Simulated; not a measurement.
# Magnetic state of MoPO5 from several starts

Wanted: the moments of MoPO5 and the energy of each order that was tried.

Method: PBE with U = 2 eV on Mo d; plane-wave spin-polarised DFT, collinear, default PAW files, self-consistent single point.

## Step 1: Starting point

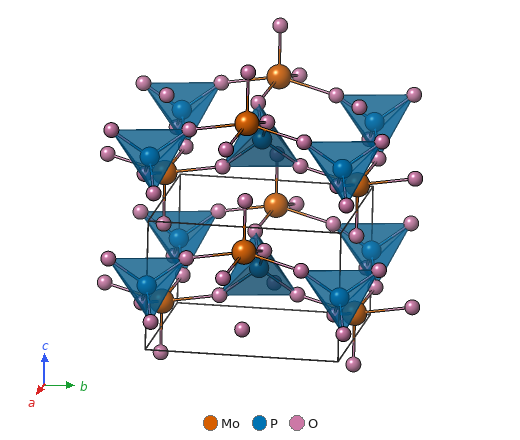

The starting structure, seen slightly off an axis (molybdenum orange, phosphorus blue, oxygen pink). 1×1×2 cells are drawn. Bonds to atoms that aren't drawn are left out. Some periodic images of atoms are drawn too.

## Step 2: Run 1 (ferro ++)

The first start has every moment pointing the same way.

The input, input.yaml:

```yaml
crystal:
  lattice:
    - [6.20613052, 0.0, 0.0]
    - [0.0, 6.20613052, 0.0]
    - [0.0, 0.0, 4.21419894]
  atoms:
    - { symbol: Mo, position: [0.0, 0.5, 0.80537264], spin: 2.0 }
    - { symbol: Mo, position: [0.5, 0.0, 0.19462736], spin: 2.0 }
    - { symbol: P, position: [0.5, 0.5, 0.5] }
    - { symbol: P, position: [0.0, 0.0, 0.5] }
    - { symbol: O, position: [0.69291318, 0.55586234, 0.70942399] }
    - { symbol: O, position: [0.05586234, 0.80708682, 0.70942399] }
    - { symbol: O, position: [0.94413766, 0.19291318, 0.70942399] }
    - { symbol: O, position: [0.30708682, 0.44413766, 0.70942399] }
    - { symbol: O, position: [0.5, 0.0, 0.79686134] }
    - { symbol: O, position: [0.0, 0.5, 0.20313866] }
    - { symbol: O, position: [0.19291318, 0.05586234, 0.29057601] }
    - { symbol: O, position: [0.55586234, 0.30708682, 0.29057601] }
    - { symbol: O, position: [0.44413766, 0.69291318, 0.29057601] }
    - { symbol: O, position: [0.80708682, 0.94413766, 0.29057601] }
magnetization:
  spin_polarized: true
kpoints:
  mp_grid: { grid: [6, 6, 6] }
hamiltonian:
  xc: pbe
  hubbard: { sites: [{ species: Mo, l: d, u_eff: 2.0 }] }
scf:
  occupations: { method: fermi_dirac, width: 0.1 }
checkpoint:
  write: ground.run
  compress: false
  write_wavefunctions: false
  write_every: 100000
```

Started as:

```
$ dft run input.yaml --threads 4 --pin off --max-ram 15360MiB --backend cpu --events-out ev --progress --plain --runs-dir out
```

Numbers of over 12 decimals in the logs are rounded to 6 here.

The log of the run:

```text
Mo: projections on atomic orbitals take those of the free atom [Ar 3d10] 4s2 4p6 4d5 5s1, of charge +0.00 (hamiltonian.pseudopotentials.projection_atoms); the dataset's partial waves leave at most 6.0e-6 of an orbital's norm unspanned inside its sphere
P: projections on atomic orbitals take those of the free atom [Ne] 3s2 3p3, of charge +0.00 (hamiltonian.pseudopotentials.projection_atoms); the dataset's partial waves leave at most 1.0e-7 of an orbital's norm unspanned inside its sphere
O: projections on atomic orbitals take those of the free atom [He] 2s2 2p4, of charge +0.00 (hamiltonian.pseudopotentials.projection_atoms); the dataset's partial waves leave at most 1.9e-8 of an orbital's norm unspanned inside its sphere
Engine: dft, aarch64-unknown-linux-gnu
Pseudopotentials: kind: paw
Pseudopotential: Mo, paw, valence charge 14, recommended cutoff 420 eV (normal), Mo.paw
Pseudopotential: P, paw, valence charge 5, recommended cutoff 420 eV (normal), P.paw
Pseudopotential: O, paw, valence charge 6, recommended cutoff 420 eV (normal), O.paw
Functional definition: PBE
  parameter kappa = 0.804
  parameter beta = 0.066725
  exchange = pbe_x(kappa = kappa, mu = beta*pi^2/3)
  correlation = pbe_c(beta = beta)
Crystal: 14 atoms, lattice volume = 162.314 Å³
Basis set: ecut = 420 eV, 3179 PW (Γ)
Bands: 65, of which v1, the nominal top of the filled ones, is band 49 counted from 1 (48 counted from 0)
Symmetry: 8 space group operations
Space group: P4/n (ITA 85), of the structure as read, at distance tolerance 5.5e-5 Å
Magnetic group: BNS 85.59 (UNI 719), of the structure as read, at distance tolerance 5.5e-5 Å
k-points: 44 of 216
Non-local potential: Mo, projectors of the file, l = 0: 3, l = 1: 2, l = 2: 2, l = 3: 1
Non-local potential: P, projectors of the file, l = 0: 2, l = 1: 2, l = 2: 2
Non-local potential: O, projectors of the file, l = 0: 2, l = 1: 2, l = 2: 1
PAW form: soft (Blöchl's): semilocal exchange-correlation on the pseudo side does not see the compensation charge
PAW one-centre angular grid: Mo, 590 points (default); XC on 64 Gauss nodes
PAW one-centre angular grid: P, 110 points (default); XC on 64 Gauss nodes
PAW one-centre angular grid: O, 110 points (default); XC on 64 Gauss nodes
Initial density: superposition of atomic densities (chi_scale 0.1, normalization cell, long waves kept (reshape's long-wave potential 0.01 eV rms))
Starting moments: Σ|m| = 4 μB on 2 of 14 sites
Initial wavefunctions: pseudopotential atomic-orbital guess
Functional: x = pbe(κ = 0.804, μ = 0.219515), c = pbe(β = 0.066725)
SCF iter   1: F=—  HF=-17105.398854 eV  |F-HF|=—  |Δ(HF+E_count)|=         —  Δρ=9.28e-2 (↑9.28e-2 ↓7.62e-2)  dr2=4.03e1  dr2_m=1.76e0  M=2.000 μB ∫|m|=2.644 μB  β_m=0.30  ethr=3.10e-3  ⟨swp⟩=7.6  Hψ=26205  notcnv=0  defer=104
preconditioner: auto → Resta (q_TF=auto, 2.508 Å⁻¹)  ε∞=3.9  [insulator: Δε(μ)=0.630 eV  Ē_g=15.621 eV  σ=0.100 eV  W_gap=0.91  n_scr=38 (ndim 8)  ℏωp=26.4 eV  f_vac=0.000  D(μ)=0.43/eV (n_scr^D=0)  ε∞_Penn≈3.9]
spin=Collinear: Resta preconditioning applied to the charge; magnetization (m = ρ↑ − ρ↓) channel mixes plain (no charge-response kernel on spin).
SCF iter   2: F=—  HF=-17097.577049 eV  |F-HF|=—  |Δ(HF+E_count)|=    7.82e0  Δρ=4.52e-2 (↑4.52e-2 ↓3.62e-2)  dr2=6.48e0  dr2_m=8.21e-1  M=2.000 μB ∫|m|=2.788 μB  β_m=0.30  ethr=3.10e-3  ⟨swp⟩=3.4  Hψ=12358  notcnv=0  defer=419
SCF iter   3: F=—  HF=-17096.695528 eV  |F-HF|=—  |Δ(HF+E_count)|=   8.82e-1  Δρ=2.48e-2 (↑2.42e-2 ↓2.48e-2)  dr2=8.26e-1  dr2_m=3.99e-1  M=2.000 μB ∫|m|=2.759 μB  β_m=0.30  ethr=3.10e-3  ⟨swp⟩=3.2  Hψ=10390  notcnv=0  defer=477
SCF iter   4: F=—  HF=-17096.836291 eV  |F-HF|=—  |Δ(HF+E_count)|=   1.41e-1  Δρ=1.53e-2 (↑1.53e-2 ↓1.49e-2)  dr2=2.52e-1  dr2_m=2.20e-1  M=2.000 μB ∫|m|=2.656 μB  β_m=0.30  ethr=8.43e-4  ⟨swp⟩=2.6  Hψ=7569  notcnv=0  defer=508
SCF iter   5: F=—  HF=-17096.953092 eV  |F-HF|=—  |Δ(HF+E_count)|=   1.17e-1  Δρ=1.08e-2 (↑7.99e-3 ↓1.08e-2)  dr2=8.03e-2  dr2_m=1.17e-1  M=2.000 μB ∫|m|=2.612 μB  β_m=0.30  ethr=2.57e-4  ⟨swp⟩=2.3  Hψ=9049  notcnv=0  defer=508
SCF iter   6: F=—  HF=-17096.993964 eV  |F-HF|=—  |Δ(HF+E_count)|=   4.09e-2  Δρ=6.95e-3 (↑6.68e-3 ↓6.95e-3)  dr2=4.57e-3  dr2_m=6.72e-2  M=2.000 μB ∫|m|=2.552 μB  β_m=0.30  ethr=8.20e-5  ⟨swp⟩=2.8  Hψ=9504  notcnv=0  defer=509
SCF iter   7: F=—  HF=-17097.028321 eV  |F-HF|=—  |Δ(HF+E_count)|=   3.44e-2  Δρ=5.21e-3 (↑4.99e-3 ↓5.21e-3)  dr2=1.09e-3  dr2_m=3.83e-2  M=2.000 μB ∫|m|=2.509 μB  β_m=0.30  ethr=4.67e-6  ⟨swp⟩=2.1  Hψ=9582  notcnv=0  defer=509
Mixer restart at iter 7: flushing history
spin-set hold released at iteration 7 (site moments contracting): the magnetisation degrees of freedom join the quasi-Newton model from the next iteration; the mixer history was flushed
SCF iter   8: F=—  HF=-17097.045937 eV  |F-HF|=—  |Δ(HF+E_count)|=   1.76e-2  Δρ=3.93e-3 (↑3.93e-3 ↓3.83e-3)  dr2=4.32e-4  dr2_m=2.23e-2  M=2.000 μB ∫|m|=2.474 μB  β_m=0.65  ethr=1.11e-6  ⟨swp⟩=2.0  Hψ=9769  notcnv=0  defer=509
SCF iter   9: F=—  HF=-17097.071550 eV  |F-HF|=—  |Δ(HF+E_count)|=   2.56e-2  Δρ=1.48e-3 (↑3.10e-4 ↓1.48e-3)  dr2=4.12e-3  dr2_m=7.64e-4  M=2.000 μB ∫|m|=2.355 μB  β_m=0.59  ethr=4.40e-7  ⟨swp⟩=3.1  Hψ=13755  notcnv=0  defer=509
[...]
SCF 1 converged in 15 iterations: F = -17097.071620 eV  dr2 = 1.42e-9
  greatest PAW one-centre occupation: 0.999 electrons in one spin orbital (limit 2), on the Mo atom at site 1 (counted from 0), in its partial waves of l = 0
Symmetry: 4 space group operations
k-points: 80 of 216
Initial density: read from a saved state, or passed on in memory by an earlier SCF of this step, an earlier step, the calling program or the single point that the run made first
Starting moments: Σ|m| = 4 μB on 2 of 14 sites; this step starts from the density that it was given
[...]
preconditioner: auto → Resta (q_TF=auto, 2.508 Å⁻¹)  ε∞=4.5  [insulator: Δε(μ)=0.745 eV  Ē_g=14.072 eV  σ=0.100 eV  W_gap=0.95  n_scr=38 (ndim 8)  ℏωp=26.4 eV  f_vac=0.044  D(μ)=0.09/eV (n_scr^D=0)  ε∞_Penn≈4.5]
spin=Collinear: Resta preconditioning applied to the charge; magnetization (m = ρ↑ − ρ↓) channel mixes plain (no charge-response kernel on spin).
SCF iter   2: F=—  HF=-17097.072403 eV  |F-HF|=—  |Δ(HF+E_count)|=         —  Δρ=8.34e-4 (↑7.98e-4 ↓8.34e-4)  dr2=3.92e-3  dr2_m=3.74e-6  M=2.000 μB ∫|m|=2.302 μB  ethr=1.02e-6  ⟨swp⟩=1.1  Hψ=36318  notcnv=0
SCF iter   3: F=—  HF=-17097.071627 eV  |F-HF|=—  |Δ(HF+E_count)|=   7.76e-4  Δρ=9.46e-5 (↑9.46e-5 ↓7.19e-5)  dr2=3.77e-5  dr2_m=5.36e-7  M=2.000 μB ∫|m|=2.305 μB  ethr=1.02e-6  ⟨swp⟩=1.0  Hψ=21442  notcnv=0
SCF iter   4: F=—  HF=-17097.071620 eV  |F-HF|=—  |Δ(HF+E_count)|=   6.83e-6  Δρ=9.46e-6 (↑5.02e-6 ↓9.46e-6)  dr2=1.35e-7  dr2_m=4.44e-8  M=2.000 μB ∫|m|=2.305 μB  ethr=3.84e-8  ⟨swp⟩=1.0  Hψ=21440  notcnv=0
SCF iter   5: F=-17097.071620 eV  HF=-17097.071620 eV  |F-HF|=1.31e-9  |Δ(HF+E_count)|=   9.25e-9  Δρ=9.92e-7 (↑9.92e-7 ↓6.74e-7)  dr2=1.88e-9  dr2_m=3.61e-10  M=2.000 μB ∫|m|=2.306 μB  ethr=1.02e-10  ⟨swp⟩=1.1  Hψ=27223  notcnv=0
SCF iter   6: F=-17097.071620 eV  HF=-17097.071620 eV  |F-HF|=1.24e-9  |Δ(HF+E_count)|=  9.46e-11  Δρ=9.85e-7 (↑9.85e-7 ↓6.70e-7)  dr2=1.81e-9  dr2_m=3.70e-10  M=2.000 μB ∫|m|=2.306 μB  ethr=1.92e-12  ⟨swp⟩=1.3  Hψ=37131  notcnv=0
SCF 2 converged in 6 iterations: F = -17097.071620 eV  dr2 = 1.81e-9
SCF iter   1: F=—  HF=-17094.290677 eV  |F-HF|=—  |Δ(HF+E_count)|=         —  Δρ=1.89e-2 (↑1.89e-2 ↓5.07e-6)  dr2=2.92e-1  dr2_m=1.33e-1  M=1.999 μB ∫|m|=2.328 μB  ethr=1.02e-6  ⟨swp⟩=1.1  Hψ=46485  notcnv=0
preconditioner: auto → Kerker (q_TF=auto, 2.508 Å⁻¹)  [metal: Δε(μ)=0.002 eV  Ē_g=14.001 eV  σ=0.100 eV  W_gap=0.00  n_scr=38 (ndim 8)  ℏωp=26.4 eV  f_vac=0.044  D(μ)=5.89/eV (n_scr^D=46)]
spin=Collinear: Kerker preconditioning applied to the charge; magnetization (m = ρ↑ − ρ↓) channel mixes plain (no charge-response kernel on spin).
SCF iter   2: F=—  HF=-17097.075264 eV  |F-HF|=—  |Δ(HF+E_count)|=         —  Δρ=1.83e-3 (↑1.83e-3 ↓1.19e-3)  dr2=1.93e-2  dr2_m=4.44e-4  M=2.000 μB ∫|m|=2.338 μB  ethr=1.02e-6  ⟨swp⟩=1.1  Hψ=21217  notcnv=0
preconditioner: auto → Resta (q_TF=auto, 2.508 Å⁻¹)  ε∞=4.5  [insulator: Δε(μ)=1.423 eV  Ē_g=14.120 eV  σ=0.100 eV  W_gap=1.00  n_scr=38 (ndim 8)  ℏωp=26.4 eV  f_vac=0.044  D(μ)=0.00/eV (n_scr^D=0)  ε∞_Penn≈4.5]
spin=Collinear: Resta preconditioning applied to the charge; magnetization (m = ρ↑ − ρ↓) channel mixes plain (no charge-response kernel on spin).
SCF iter   3: F=—  HF=-17097.071619 eV  |F-HF|=—  |Δ(HF+E_count)|=   3.64e-3  Δρ=6.34e-5 (↑6.34e-5 ↓3.12e-5)  dr2=7.29e-6  dr2_m=2.03e-6  M=2.000 μB ∫|m|=2.307 μB  ethr=1.02e-6  ⟨swp⟩=1.2  Hψ=12882  notcnv=0
SCF iter   4: F=-17097.071620 eV  HF=-17097.071620 eV  |F-HF|=7.55e-9  |Δ(HF+E_count)|=   5.00e-7  Δρ=2.26e-6 (↑2.26e-6 ↓9.79e-7)  dr2=1.27e-8  dr2_m=1.75e-9  M=2.000 μB ∫|m|=2.306 μB  ethr=1.02e-10  ⟨swp⟩=2.4  Hψ=16501  notcnv=0
SCF iter   5: F=-17097.071620 eV  HF=-17097.071620 eV  |F-HF|=7.73e-9  |Δ(HF+E_count)|=  1.56e-10  Δρ=2.28e-6 (↑2.28e-6 ↓9.87e-7)  dr2=1.29e-8  dr2_m=1.78e-9  M=2.000 μB ∫|m|=2.306 μB  ethr=1.29e-11  ⟨swp⟩=1.5  Hψ=20538  notcnv=0
SCF 3 converged in 5 iterations: F = -17097.071620 eV  dr2 = 1.29e-8
an SCF from another whole filling of 2 corrected shells (4 electrons), with 4 of the crystal's symmetry operations given up (80 k-points in place of 44), reached no lower state that the run goes on to. This is no proof of a minimum. Whole fillings of corrected shells: 2 of 2 tried, 0 with no close
SCF converged after 15 iterations
Magnetization: 2.0000 μB (50.0000 up, 48.0000 down)
Absolute magnetization: 2.3117 μB (∫|ρ↑−ρ↓|, with the PAW one-centre terms)
Spin contamination: 0.0104 ħ² per cell (⟨S²⟩ above its minimum at these occupations)
Per-site moments (μB) at R_I (Å): [(0.399296, 0.691459), (0.399296, 0.691459), (0.00563021, 0.629990), (0.00563021, 0.629990), (0.019726, 0.629990), (0.019726, 0.629990), (0.019726, 0.629990), (0.019726, 0.629990), (-0.049518, 0.691459), (-0.049518, 0.691459), (0.019726, 0.629990), (0.019726, 0.629990), (0.019726, 0.629990), (0.019726, 0.629990)]
Free energy (F): -17097.071620 eV
Harris-Foulkes:  -17097.071620 eV  (|F-HF|=5.53e-10)
Internal energy: -17097.071184 eV  (E = F + TS)
E sigma→0 (E₀):  -17097.071402 eV
Entropy (-TS):   -0.000436 eV (-0.031 meV/atom)
Fermi energy:    8.636551 eV
--- Per-component energies (eV) ---
  E_band       = -627.313416
  E_kinetic    = 2803.014354
  E_local      = -6806.676089  (includes V_loc(G=0)·N_el)
  E_nonlocal   = 825.007243
  E_hartree    = 2367.896574
  E_xc         = -1228.041032
  E_vxc        = -1520.915525  (∫ρ·V_xc dr)
  E_hubbard    = 4.039117  (on-site DFT+U / exact-exchange correction)
  E_vhub       = 0.036608  (the Hubbard potential's part of the band-sum identity)
  E_paw        = -9125.217245  (= ΣΔE_a)
  E_vpaw       = -663.600712  (= ΣTr[D̂ρ^β])
  E_aug_tail   = 0.024885  (compensation charges beyond the density's cutoff)
  E_ewald      = -5937.118990
  E_smearing   = -0.000436  (= −TS)
  E_closure    = -0.000000  (closes the sum)
  Σ components = -17097.071620   (vs F -17097.071620, Δ=0.00e0)
Occupation matrices written to <dir>
```

Run time: 5.8 min. Hardware: 4 threads of Arm Neoverse V1, shared host; peak memory 4.1 GiB; 22 min of CPU time.

The column dr2 measures how far the density is from self-consistency, as an energy; F and HF (Harris–Foulkes) agree once it is small.

Site moment by atom:

```csv
atom,site moment (μB)
Mo1,0.399
Mo2,0.399
P3,0.006
P4,0.006
O5,0.020
O6,0.020
O7,0.020
O8,0.020
O9,-0.050
O10,-0.050
O11,0.020
O12,0.020
O13,0.020
O14,0.020
```

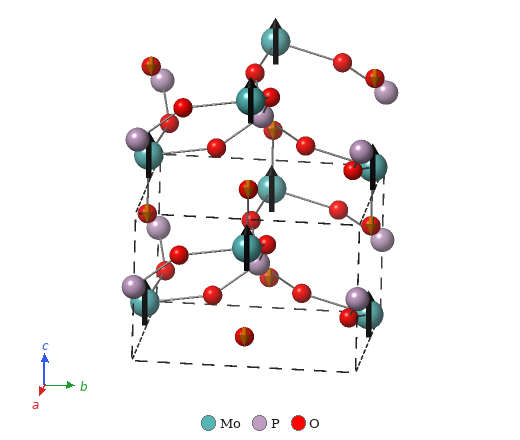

Site moment as arrows, the longest 0.399 μB. Up and down stand for the sign. Arrows give size and sign along the axis of quantisation, drawn up and down the page. Each arrow also spans its atom, so small moments look longer than they are. The two directions have two colours. Bonds to atoms that aren't drawn are left out. 1×1×2 cells are drawn. Some periodic images of atoms are drawn too.

The run ends ferromagnetic, with moments up to 0.399 μB.

## Step 3: Start 2: antiferro +−

Now an order with opposed moments, at the same cutoff and smearing.

To compare like with like, the orbital state of the lowest run so far is carried over.

Edit input.yaml of step 2 so:

```diff
@@ -7,3 +7,3 @@
     - { symbol: Mo, position: [0.0, 0.5, 0.80537264], spin: 2.0 }
-    - { symbol: Mo, position: [0.5, 0.0, 0.19462736], spin: 2.0 }
+    - { symbol: Mo, position: [0.5, 0.0, 0.19462736], spin: -2.0 }
     - { symbol: P, position: [0.5, 0.5, 0.5] }
@@ -26,5 +26,38 @@
   xc: pbe
-  hubbard: { sites: [{ species: Mo, l: d, u_eff: 2.0 }] }
+  hubbard:
+    occupation_matrices:
+      a0_more:
+        matrix:
+          - [0.3926, 0.0, 0.0, 0.0, 0.0]
+          - [0.0, 0.3804, 0.0, 0.0, 0.0]
+          - [0.0, 0.0, 0.3804, 0.0, 0.0]
+          - [0.0, 0.0, 0.0, 0.3882, 0.1864]
+          - [0.0, 0.0, 0.0, 0.1864, 0.9094]
+      a0_less:
+        matrix:
+          - [0.3718, 0.0, 0.0, 0.0, 0.0]
+          - [0.0, 0.3402, 0.0, 0.0, 0.0]
+          - [0.0, 0.0, 0.3402, 0.0, 0.0]
+          - [0.0, 0.0, 0.0, 0.3146, -0.0182]
+          - [0.0, 0.0, 0.0, -0.0182, 0.203]
+      a1_more:
+        matrix:
+          - [0.3926, 0.0, 0.0, 0.0, 0.0]
+          - [0.0, 0.3804, 0.0, 0.0, 0.0]
+          - [0.0, 0.0, 0.3804, 0.0, 0.0]
+          - [0.0, 0.0, 0.0, 0.3882, 0.1864]
+          - [0.0, 0.0, 0.0, 0.1864, 0.9094]
+      a1_less:
+        matrix:
+          - [0.3718, 0.0, 0.0, 0.0, 0.0]
+          - [0.0, 0.3402, 0.0, 0.0, 0.0]
+          - [0.0, 0.0, 0.3402, 0.0, 0.0]
+          - [0.0, 0.0, 0.0, 0.3146, -0.0182]
+          - [0.0, 0.0, 0.0, -0.0182, 0.203]
+    sites:
+      - { site: 0, l: d, u_eff: 2.0, starting_ns: [{ spin: up, occupation_matrix: a0_more }, { spin: down, occupation_matrix: a0_less }] }
+      - { site: 1, l: d, u_eff: 2.0, starting_ns: [{ spin: up, occupation_matrix: a1_less }, { spin: down, occupation_matrix: a1_more }] }
 scf:
   occupations: { method: fermi_dirac, width: 0.1 }
+  lower_state_search: "off"
 checkpoint:
```

The log of the run:

```text
[...]
Crystal: 14 atoms, lattice volume = 162.314 Å³
Basis set: ecut = 420 eV, 3179 PW (Γ)
Bands: 65, of which v1, the nominal top of the filled ones, is band 49 counted from 1 (48 counted from 0)
Symmetry: 4 space group operations
[...]
k-points: 44 of 216 (time reversal used)
[...]
Starting moments: Σ|m| = 4 μB on 2 of 14 sites
Starting magnetic order: antiferromagnet; an inversion exchanges its spin sublattices: spin-degenerate at every k-point
[...]
SCF iter   1: F=—  HF=-17106.967175 eV  |F-HF|=—  |Δ(HF+E_count)|=         —  Δρ=8.71e-2 (↑8.71e-2 ↓8.71e-2)  dr2=4.26e1  dr2_m=1.88e0  M=-0.000 μB ∫|m|=2.354 μB  β_m=0.30  ethr=3.10e-3  ⟨swp⟩=7.1  Hψ=25750  notcnv=0  defer=141
[...]
SCF iter  15: F=-17097.074982 eV  HF=-17097.074982 eV  |F-HF|=3.42e-10  |Δ(HF+E_count)|=   7.95e-9  Δρ=5.15e-7 (↑5.15e-7 ↓4.86e-7)  dr2=6.83e-10  dr2_m=2.47e-10  M=-0.000 μB ∫|m|=2.265 μB  ethr=3.43e-11  ⟨swp⟩=1.0  Hψ=15554  notcnv=0
SCF 1 converged in 15 iterations: F = -17097.074982 eV  dr2 = 6.83e-10
[...]
SCF converged after 15 iterations
Magnetization: -0.0000 μB (49.0000 up, 49.0000 down)
Absolute magnetization: 2.2744 μB (∫|ρ↑−ρ↓|, with the PAW one-centre terms)
[...]
Per-site moments (μB) at R_I (Å): [(0.392580, 0.691459), (-0.392580, 0.691459), (3.682010752007381e-11, 0.629990), (3.682020193441268e-11, 0.629990), (0.015021, 0.629990), (0.015021, 0.629990), (0.015021, 0.629990), (0.015021, 0.629990), (0.051527, 0.691459), (-0.051527, 0.691459), (-0.015021, 0.629990), (-0.015021, 0.629990), (-0.015021, 0.629990), (-0.015021, 0.629990)]
Free energy (F): -17097.074982 eV
[...]
Internal energy: -17097.074697 eV  (E = F + TS)
E sigma→0 (E₀):  -17097.074839 eV
Entropy (-TS):   -0.000285 eV (-0.020 meV/atom)
Fermi energy:    8.593891 eV
[...]
--- Specified on-site occupations, and those of the state reported ---
  electrons in the specified blocks: 8.0416 specified, 8.0437 found
  site 1 (l=d) ↑: largest change of an orbital's occupation 0.0046; electrons 1.5698 specified, 1.5769 found; spectral distance 0.0037
  site 0 (l=d) ↓: largest change of an orbital's occupation 0.0046; electrons 1.5698 specified, 1.5769 found; spectral distance 0.0037
[...]
Occupation matrices written to <dir>
```

It took 55 s on 4 threads; peak memory 1.1 GiB; 3.5 min of CPU time.

(Part 1 of 2 ends here.)

[Logs and program files are shortened in this print: banners, set-up blocks, solver, clock and traceback lines can be left out without a mark of their own.]

[Logs are printed without paths, hosts, clocks, repeated set-up lines and the standing remarks that a program may print on its own settings, such as how far it seeks lower states.]

[Hosts, paths, dates, database ids (printed as entryN), source tags and the programs' standing remarks are cut or masked in the printed files.]

[Where a cell is said to come from a database of computed structures, the database is the Materials Project.]
